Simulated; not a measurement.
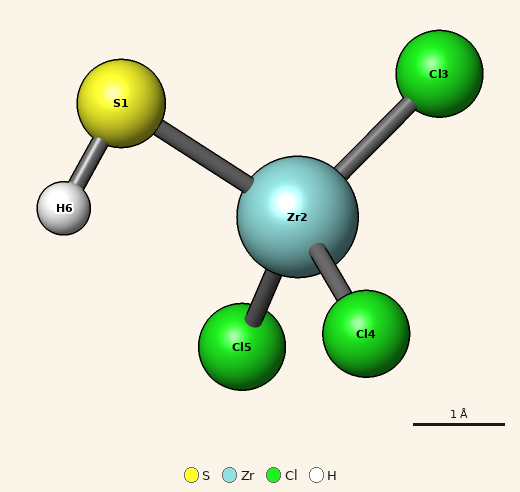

Figure 1. The input geometry (ball-and-stick view, seen at a tilt; atoms are numbered from 1 in the order of the input). Sticks mark near contacts. Bond lengths as drawn: Cl–Zr 2.32 Å, H–S 1.35 Å and S–Zr 2.41 Å.

Molecular dynamics of ZrHSCl$_{3}$

The run: molecular dynamics of ZrHSCl$_{3}$. Method and program: RKS PBE/def2-SVP.

The geometry comes from this level: PBE0-D4/def2-TZVP. Figures and captions count atoms from 1; the log counts them from 0 in places.

## Input
```yaml
crystal:
  periodic: [false, false, false]
  atoms:
    - {symbol: S, position_ang: [-1.764391, 0.868435, -0.029216]}
    - {symbol: Zr, position_ang: [0.503282, 0.052351, 0.049147]}
    - {symbol: Cl, position_ang: [1.829849, 1.899002, 0.490404]}
    - {symbol: Cl, position_ang: [0.662287, -1.565890, 1.709051]}
    - {symbol: Cl, position_ang: [1.018386, -0.934901, -1.990322]}
    - {symbol: H, position_ang: [-2.207313, -0.382897, -0.275163]}
basis:
  gaussian: {orbitals: def2-SVP}
hamiltonian: {xc: {name: PBE}}
md: {timestep: 2 fs, n_steps: 20, ensemble: nvt_langevin, temperature: 300, initial_velocities: maxwell_boltzmann, friction: 0.01, seed: 9}
```

Run as:
```bash
dft run in.yaml --threads 4 --pin off --events-out ev --progress --plain --max-ram 10444MiB
```

## Log
```
Functional definition: PBE
  name "PBE"
  cite "Perdew, Burke & Ernzerhof, Phys. Rev. Lett. 77, 3865 (1996) doi:10.1103/PhysRevLett.77.3865"
  parent pbe
  parameter kappa = 0.804
  parameter beta = 0.06672455060314922
  exchange = pbe_x(kappa = kappa, mu = beta*pi^2/3)
  correlation = pbe_c(beta = beta)
1126 factors; their error is unknown
mean field evaluation 1: about -49672.2723 eV, gradient 2.0e1 eV
mean field evaluation 2: about -49672.0852 eV, gradient 2.1e1 eV
mean field evaluation 4: about -49673.2925 eV, gradient 2.8e0 eV
mean field evaluation 8: about -49673.3141 eV, gradient 4.6e-2 eV
mean field evaluation 16: about -49673.2550 eV, gradient 6.1e-5 eV
mean field -49673.25498386 eV, -1825.4584509154 hartree, gradient 6.1e-5 eV, S^2 0.000000; 0 other end points of the search recorded, 0 dependent functions left out
the calculation of the forces begins
reference -49673.25506680 eV, -1825.4584539633 hartree; 40, 40 occupied and 68, 68 virtual orbitals, 1126 factors
md step     0: t =     0.00 fs  T =   250.0 K  F+E_penalty+E_count = -49673.25498386 eV  E_kin = 0.193890 eV  (25 SCF iters)
these checks for a lower state are left out or cut short: starts, cluster_reference, orbital_swaps, neighbouring_geometries, increment
1126 factors; their error is unknown
mean field -49673.19065765 eV, -1825.4560869706 hartree, gradient 7.4e-6 eV, S^2 0.000000; 0 other end points of the search recorded, 0 dependent functions left out
[... from here on the field's lines of each further geometry are left out, up to the last ...]
md step     1: t =     2.00 fs  T =   231.0 K  F+E_penalty+E_count = -49673.19065765 eV  E_kin = 0.179119 eV  (30 SCF iters)
md step     2: t =     4.00 fs  T =   226.8 K  F+E_penalty+E_count = -49673.21666908 eV  E_kin = 0.175888 eV  (30 SCF iters)
md step     3: t =     6.00 fs  T =   214.0 K  F+E_penalty+E_count = -49673.21311422 eV  E_kin = 0.165950 eV  (29 SCF iters)
md step     4: t =     8.00 fs  T =   156.5 K  F+E_penalty+E_count = -49673.16443550 eV  E_kin = 0.121365 eV  (30 SCF iters)
md step     5: t =    10.00 fs  T =   171.8 K  F+E_penalty+E_count = -49673.16933417 eV  E_kin = 0.133248 eV  (30 SCF iters)
md step     6: t =    12.00 fs  T =   197.4 K  F+E_penalty+E_count = -49673.16911859 eV  E_kin = 0.153082 eV  (30 SCF iters)
md step     7: t =    14.00 fs  T =   167.6 K  F+E_penalty+E_count = -49673.12008530 eV  E_kin = 0.129984 eV  (29 SCF iters)
md step     8: t =    16.00 fs  T =   190.8 K  F+E_penalty+E_count = -49673.13714767 eV  E_kin = 0.147942 eV  (30 SCF iters)
md step     9: t =    18.00 fs  T =   223.9 K  F+E_penalty+E_count = -49673.14118447 eV  E_kin = 0.173673 eV  (29 SCF iters)
md step    10: t =    20.00 fs  T =   157.4 K  F+E_penalty+E_count = -49673.10818707 eV  E_kin = 0.122084 eV  (30 SCF iters)
md step    11: t =    22.00 fs  T =   207.5 K  F+E_penalty+E_count = -49673.12762508 eV  E_kin = 0.160914 eV  (30 SCF iters)
md step    12: t =    24.00 fs  T =   244.7 K  F+E_penalty+E_count = -49673.15769851 eV  E_kin = 0.189758 eV  (29 SCF iters)
md step    13: t =    26.00 fs  T =   249.8 K  F+E_penalty+E_count = -49673.13066537 eV  E_kin = 0.193740 eV  (30 SCF iters)
md step    14: t =    28.00 fs  T =   276.4 K  F+E_penalty+E_count = -49673.16474217 eV  E_kin = 0.214380 eV  (29 SCF iters)
md step    15: t =    30.00 fs  T =   291.6 K  F+E_penalty+E_count = -49673.18513360 eV  E_kin = 0.226147 eV  (29 SCF iters)
md step    16: t =    32.00 fs  T =   248.5 K  F+E_penalty+E_count = -49673.16487343 eV  E_kin = 0.192707 eV  (30 SCF iters)
md step    17: t =    34.00 fs  T =   323.8 K  F+E_penalty+E_count = -49673.17997559 eV  E_kin = 0.251089 eV  (27 SCF iters)
md step    18: t =    36.00 fs  T =   444.4 K  F+E_penalty+E_count = -49673.21547581 eV  E_kin = 0.344674 eV  (30 SCF iters)
md step    19: t =    38.00 fs  T =   432.4 K  F+E_penalty+E_count = -49673.18534608 eV  E_kin = 0.335388 eV  (29 SCF iters)
the calculation of the forces begins
reference -49673.18784028 eV, -1825.4559834343 hartree; 40, 40 occupied and 68, 68 virtual orbitals, 1126 factors
1126 factors; their error is unknown
mean field evaluation 192: about -49673.1878 eV, gradient 4.3e-5 eV
mean field -49673.18775720 eV, -1825.4559803813 hartree, gradient 7.5e-6 eV, S^2 0.000000; 1 other end points of the search recorded, 0 dependent functions left out
the calculation of the forces begins
reference -49673.18784028 eV, -1825.4559834343 hartree; 40, 40 occupied and 68, 68 virtual orbitals, 1126 factors
md step    20: t =    40.00 fs  T =   474.4 K  F+E_penalty+E_count = -49673.18775720 eV  E_kin = 0.367897 eV  (27 SCF iters)
```

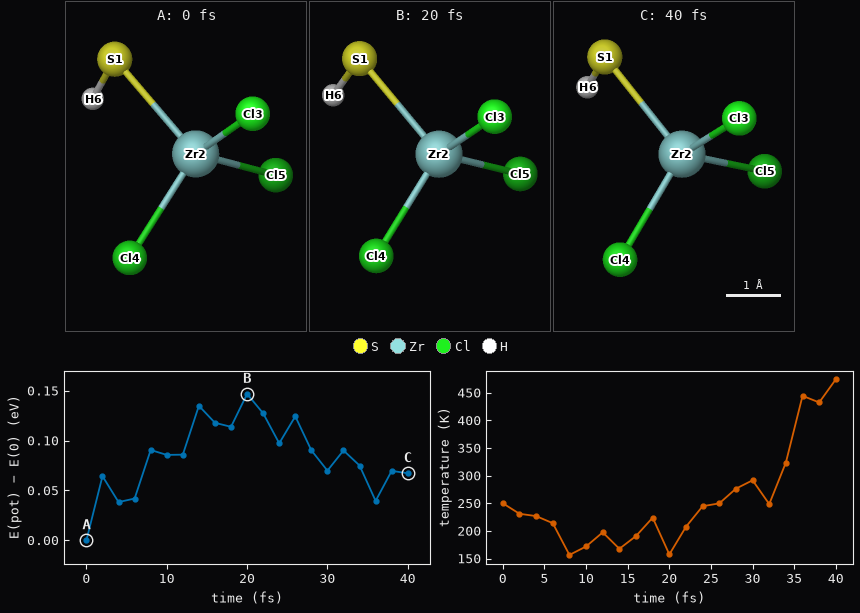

Figure 2. Frames of the molecular dynamics (ball-and-stick, seen at a tilt) above the curves, on which the letters mark them. The trajectory kept here has 21 frames over 40 fs. The temperature starts at 250 K, ranges from 156 to 474 K and averages 305 K over the second half. The potential energy ends 0.067 eV above its first value. After an unweighted best fit of the last frame on the first, the root-mean-square displacement is 0.13 Å, and Cl4 has moved furthest (0.23 Å).

```
Total energy: -49673.18784028 eV, -1825.4559834343 hartree
Atom 0 at    -1.825953     0.789155    -0.175965 Å, force     0.119446     1.438210     0.509133 eV/Å
Atom 1 at     0.442336     0.013144     0.039832 Å, force     0.318814    -0.044610     0.334686 eV/Å
Atom 2 at     1.746495     1.868321     0.509677 Å, force     0.076646     0.271969    -0.012174 eV/Å
Atom 3 at     0.774942    -1.450819     1.848718 Å, force    -0.128549    -0.098183    -0.092334 eV/Å
Atom 4 at     1.051253    -0.913255    -1.999371 Å, force     0.096985    -0.239804    -0.279662 eV/Å
Atom 5 at    -2.275957    -0.378437    -0.576266 Å, force    -0.483341    -1.327582    -0.459648 eV/Å
Dipole moment:    -0.176618    -0.122658    -0.097196 e Å
```

## Trajectory as extended XYZ (Å, eV, eV/Å), 21 frames, from step=0 to step=20
```
6
Properties=species:S:1:pos:R:3:forces:R:3 step=0 time_fs=0.0 energy=-49673.25498 temperature=250.0
S    -1.7644    0.8684   -0.0292   -0.0939   0.5037   0.0738
Zr    0.5033    0.0524    0.0491   -0.0101   0.0483   0.0078
Cl    1.8298    1.8990    0.4904    0.1879   0.2732   0.0644
Cl    0.6623   -1.5659    1.7091    0.0170  -0.2480   0.2457
Cl    1.0184   -0.9349   -1.9903    0.0699  -0.1540  -0.3061
H    -2.2073   -0.3829   -0.2752   -0.1708  -0.4231  -0.0855
6
Properties=species:S:1:pos:R:3:forces:R:3 step=1 time_fs=2.0 energy=-49673.19066 temperature=231.0
S    -1.7651    0.8631   -0.0309    0.3589   1.8141   0.3350
Zr    0.5027    0.0509    0.0498   -0.0813   0.0872  -0.0979
Cl    1.8226    1.8926    0.4874    0.2712   0.3903   0.0930
Cl    0.6686   -1.5534    1.7073    0.0287  -0.3774   0.3762
Cl    1.0217   -0.9330   -1.9866    0.0838  -0.1849  -0.3591
H    -2.2026   -0.3398   -0.2703   -0.6612  -1.7293  -0.3472
6
Properties=species:S:1:pos:R:3:forces:R:3 step=2 time_fs=4.0 energy=-49673.21667 temperature=226.8
S    -1.7650    0.8599   -0.0323    0.0458   1.0595   0.1803
Zr    0.5023    0.0494    0.0508   -0.1778   0.0924  -0.2229
Cl    1.8154    1.8859    0.4847    0.3583   0.5191   0.1236
Cl    0.6749   -1.5412    1.7062    0.0437  -0.5069   0.5095
Cl    1.0261   -0.9314   -1.9834    0.0979  -0.2104  -0.4022
H    -2.2237   -0.3638   -0.2732   -0.3679  -0.9537  -0.1883
6
Properties=species:S:1:pos:R:3:forces:R:3 step=3 time_fs=6.0 energy=-49673.21311 temperature=214.0
S    -1.7639    0.8585   -0.0335   -0.5700  -0.4158  -0.1106
Zr    0.5025    0.0477    0.0518   -0.2913   0.0628  -0.3316
Cl    1.8084    1.8792    0.4825    0.4472   0.6537   0.1539
Cl    0.6807   -1.5305    1.7070    0.0590  -0.6168   0.6247
Cl    1.0300   -0.9306   -1.9801    0.1143  -0.2351  -0.4454
H    -2.2608   -0.4213   -0.2804    0.2408   0.5512   0.1091
6
Properties=species:S:1:pos:R:3:forces:R:3 step=4 time_fs=8.0 energy=-49673.16443 temperature=156.5
S    -1.7627    0.8563   -0.0344   -0.8488  -0.9801  -0.2176
Zr    0.5028    0.0461    0.0528   -0.3969   0.0162  -0.4295
Cl    1.8009    1.8728    0.4809    0.5406   0.7930   0.1846
Cl    0.6864   -1.5207    1.7086    0.0725  -0.7107   0.7241
Cl    1.0330   -0.9296   -1.9776    0.1284  -0.2561  -0.4818
H    -2.2857   -0.4501   -0.2820    0.5042   1.1378   0.2202
6
Properties=species:S:1:pos:R:3:forces:R:3 step=5 time_fs=10.0 energy=-49673.16933 temperature=171.8
S    -1.7627    0.8523   -0.0358   -0.7496  -0.6265  -0.1492
Zr    0.5020    0.0452    0.0538   -0.4716  -0.0321  -0.5264
Cl    1.7924    1.8670    0.4804    0.6323   0.9267   0.2141
Cl    0.6922   -1.5114    1.7100    0.0828  -0.7928   0.8119
Cl    1.0352   -0.9288   -1.9756    0.1365  -0.2690  -0.5030
H    -2.2853   -0.4330   -0.2760    0.3697   0.7936   0.1526
6
Properties=species:S:1:pos:R:3:forces:R:3 step=6 time_fs=12.0 energy=-49673.16912 temperature=197.4
S    -1.7645    0.8474   -0.0388   -0.3072   0.5104   0.0640
Zr    0.5002    0.0444    0.0542   -0.5282  -0.0672  -0.6036
Cl    1.7840    1.8621    0.4800    0.7110   1.0413   0.2388
Cl    0.6979   -1.5024    1.7119    0.0902  -0.8596   0.8839
Cl    1.0374   -0.9284   -1.9737    0.1426  -0.2809  -0.5215
H    -2.2727   -0.3846   -0.2700   -0.1085  -0.3440  -0.0615
6
Properties=species:S:1:pos:R:3:forces:R:3 step=7 time_fs=14.0 energy=-49673.12009 temperature=167.6
S    -1.7668    0.8427   -0.0433    0.1055   1.5483   0.2634
Zr    0.4974    0.0434    0.0540   -0.5599  -0.1007  -0.6486
Cl    1.7772    1.8576    0.4796    0.7642   1.1233   0.2549
Cl    0.7035   -1.4932    1.7160    0.0946  -0.9011   0.9288
Cl    1.0398   -0.9283   -1.9720    0.1482  -0.2925  -0.5375
H    -2.2693   -0.3485   -0.2714   -0.5527  -1.3773  -0.2610
6
Properties=species:S:1:pos:R:3:forces:R:3 step=8 time_fs=16.0 energy=-49673.13715 temperature=190.8
S    -1.7689    0.8398   -0.0485   -0.1705   0.9832   0.1568
Zr    0.4939    0.0418    0.0537   -0.5716  -0.1359  -0.6793
Cl    1.7721    1.8537    0.4792    0.7913   1.1731   0.2623
Cl    0.7088   -1.4842    1.7223    0.0972  -0.9245   0.9547
Cl    1.0417   -0.9287   -1.9712    0.1521  -0.3001  -0.5431
H    -2.2858   -0.3672   -0.2843   -0.2986  -0.7958  -0.1515
6
Properties=species:S:1:pos:R:3:forces:R:3 step=9 time_fs=18.0 energy=-49673.14118 temperature=223.9
S    -1.7720    0.8385   -0.0556   -0.7193  -0.2469  -0.0843
Zr    0.4902    0.0399    0.0537   -0.5911  -0.1712  -0.7182
Cl    1.7683    1.8500    0.4785    0.8033   1.2033   0.2653
Cl    0.7140   -1.4760    1.7295    0.0984  -0.9352   0.9675
Cl    1.0429   -0.9291   -1.9720    0.1518  -0.2981  -0.5269
H    -2.3124   -0.4167   -0.3078    0.2568   0.4482   0.0966
6
Properties=species:S:1:pos:R:3:forces:R:3 step=10 time_fs=20.0 energy=-49673.10819 temperature=157.4
S    -1.7763    0.8367   -0.0645   -0.9914  -0.8855  -0.2137
Zr    0.4867    0.0383    0.0538   -0.6014  -0.2041  -0.7597
Cl    1.7658    1.8468    0.4781    0.8044   1.2160   0.2650
Cl    0.7191   -1.4695    1.7363    0.0963  -0.9315   0.9643
Cl    1.0439   -0.9292   -1.9740    0.1456  -0.2859  -0.4896
H    -2.3303   -0.4507   -0.3303    0.5465   1.0911   0.2338
6
Properties=species:S:1:pos:R:3:forces:R:3 step=11 time_fs=22.0 energy=-49673.12763 temperature=207.5
S    -1.7800    0.8325   -0.0747   -0.8950  -0.6547  -0.1646
Zr    0.4837    0.0370    0.0538   -0.5667  -0.2403  -0.7798
Cl    1.7643    1.8454    0.4780    0.7880   1.2025   0.2583
Cl    0.7249   -1.4645    1.7436    0.0884  -0.9015   0.9303
Cl    1.0452   -0.9295   -1.9771    0.1334  -0.2650  -0.4342
H    -2.3328   -0.4394   -0.3427    0.4520   0.8591   0.1901
6
Properties=species:S:1:pos:R:3:forces:R:3 step=12 time_fs=24.0 energy=-49673.15770 temperature=244.7
S    -1.7831    0.8266   -0.0852   -0.4252   0.4197   0.0678
Zr    0.4810    0.0357    0.0539   -0.4926  -0.2728  -0.7595
Cl    1.7624    1.8459    0.4794    0.7524   1.1608   0.2437
Cl    0.7320   -1.4601    1.7531    0.0742  -0.8434   0.8623
Cl    1.0466   -0.9299   -1.9803    0.1190  -0.2422  -0.3747
H    -2.3227   -0.3918   -0.3450   -0.0279  -0.2223  -0.0397
6
Properties=species:S:1:pos:R:3:forces:R:3 step=13 time_fs=26.0 energy=-49673.13066 temperature=249.8
S    -1.7865    0.8208   -0.0955    0.0829   1.5556   0.3188
Zr    0.4775    0.0340    0.0537   -0.3939  -0.3011  -0.6956
Cl    1.7604    1.8469    0.4824    0.6987   1.0947   0.2227
Cl    0.7397   -1.4571    1.7640    0.0548  -0.7629   0.7664
Cl    1.0484   -0.9296   -1.9832    0.1061  -0.2227  -0.3236
H    -2.3133   -0.3544   -0.3494   -0.5485  -1.3637  -0.2887
6
Properties=species:S:1:pos:R:3:forces:R:3 step=14 time_fs=28.0 energy=-49673.16474 temperature=276.4
S    -1.7890    0.8166   -0.1058   -0.1666   1.0535   0.2201
Zr    0.4733    0.0319    0.0527   -0.2792  -0.3304  -0.6128
Cl    1.7590    1.8480    0.4870    0.6284   1.0098   0.1972
Cl    0.7467   -1.4548    1.7751    0.0331  -0.6751   0.6594
Cl    1.0500   -0.9287   -1.9870    0.0953  -0.2060  -0.2783
H    -2.3254   -0.3721   -0.3748   -0.3109  -0.8517  -0.1856
6
Properties=species:S:1:pos:R:3:forces:R:3 step=15 time_fs=30.0 energy=-49673.18513 temperature=291.6
S    -1.7909    0.8133   -0.1158   -0.7681  -0.1635  -0.0642
Zr    0.4684    0.0300    0.0517   -0.1518  -0.3689  -0.5227
Cl    1.7576    1.8493    0.4920    0.5537   0.9215   0.1711
Cl    0.7523   -1.4531    1.7863    0.0103  -0.5857   0.5490
Cl    1.0508   -0.9271   -1.9908    0.0861  -0.1913  -0.2376
H    -2.3499   -0.4205   -0.4141    0.2697   0.3879   0.1044
6
Properties=species:S:1:pos:R:3:forces:R:3 step=16 time_fs=32.0 energy=-49673.16487 temperature=248.5
S    -1.7946    0.8093   -0.1251   -1.0633  -0.7625  -0.2315
Zr    0.4633    0.0285    0.0505   -0.0435  -0.4111  -0.4012
Cl    1.7552    1.8511    0.4961    0.4859   0.8398   0.1474
Cl    0.7571   -1.4533    1.7975   -0.0151  -0.4819   0.4217
Cl    1.0508   -0.9249   -1.9935    0.0804  -0.1832  -0.2130
H    -2.3628   -0.4515   -0.4573    0.5555   0.9989   0.2766
6
Properties=species:S:1:pos:R:3:forces:R:3 step=17 time_fs=34.0 energy=-49673.17998 temperature=323.8
S    -1.7998    0.8038   -0.1356   -1.0030  -0.6735  -0.2252
Zr    0.4586    0.0266    0.0484    0.0529  -0.4074  -0.2379
Cl    1.7526    1.8539    0.4996    0.4125   0.7448   0.1199
Cl    0.7620   -1.4534    1.8090   -0.0423  -0.3766   0.2890
Cl    1.0504   -0.9221   -1.9951    0.0822  -0.1896  -0.2180
H    -2.3526   -0.4495   -0.4956    0.4979   0.9023   0.2722
6
Properties=species:S:1:pos:R:3:forces:R:3 step=18 time_fs=36.0 energy=-49673.21548 temperature=444.4
S    -1.8066    0.7970   -0.1483   -0.5691   0.2000   0.0370
Zr    0.4534    0.0231    0.0454    0.1646  -0.3225  -0.0454
Cl    1.7502    1.8578    0.5031    0.3135   0.6082   0.0806
Cl    0.7666   -1.4519    1.8218   -0.0711  -0.2800   0.1597
Cl    1.0505   -0.9189   -1.9965    0.0871  -0.2062  -0.2393
H    -2.3212   -0.4160   -0.5156    0.0750   0.0004   0.0075
6
Properties=species:S:1:pos:R:3:forces:R:3 step=19 time_fs=38.0 energy=-49673.18535 temperature=432.4
S    -1.8157    0.7918   -0.1622    0.0438   1.4658   0.4616
Zr    0.4480    0.0182    0.0424    0.2511  -0.1861   0.1531
Cl    1.7476    1.8627    0.5063    0.2004   0.4468   0.0350
Cl    0.7708   -1.4507    1.8354   -0.0999  -0.1890   0.0337
Cl    1.0508   -0.9165   -1.9976    0.0932  -0.2257  -0.2652
H    -2.2893   -0.3765   -0.5343   -0.4885  -1.3117  -0.4183
6
Properties=species:S:1:pos:R:3:forces:R:3 step=20 time_fs=40.0 energy=-49673.18776 temperature=474.4
S    -1.8260    0.7892   -0.1760    0.1194   1.4382   0.5091
Zr    0.4423    0.0131    0.0398    0.3188  -0.0446   0.3347
Cl    1.7465    1.8683    0.5097    0.0766   0.2720  -0.0122
Cl    0.7749   -1.4508    1.8487   -0.1285  -0.0982  -0.0923
Cl    1.0513   -0.9133   -1.9994    0.0970  -0.2398  -0.2797
H    -2.2760   -0.3784   -0.5763   -0.4833  -1.3276  -0.4596
```

## Results in brief

| quantity | value |
| --- | --- |
| outcome | finished |
| mean temperature over the second half | 305 K |
| trajectory | 20 steps, 40 fs |
| ensemble | nvt_langevin |
| temperature in the input | 300 K |
| time step | 2 fs |
| potential energy (last step) | −49673.1878 eV |
| SCF solution under orbital rotations (last step) | stable |
| largest force (length of the vector) (last step) | 1.530 eV/Å |
| dipole moment (last step) | 1.13 D |
| hardware | 4 threads of Intel Xeon, 15 GiB of memory available, shared host |
| wall time | 19 s (CPU time 70 s) |
| peak memory | 0.18 GiB |

## Remarks

So short a trajectory is not equilibrated. The logged temperature at the start can lie below the typed one, since it is counted over all degrees of freedom.
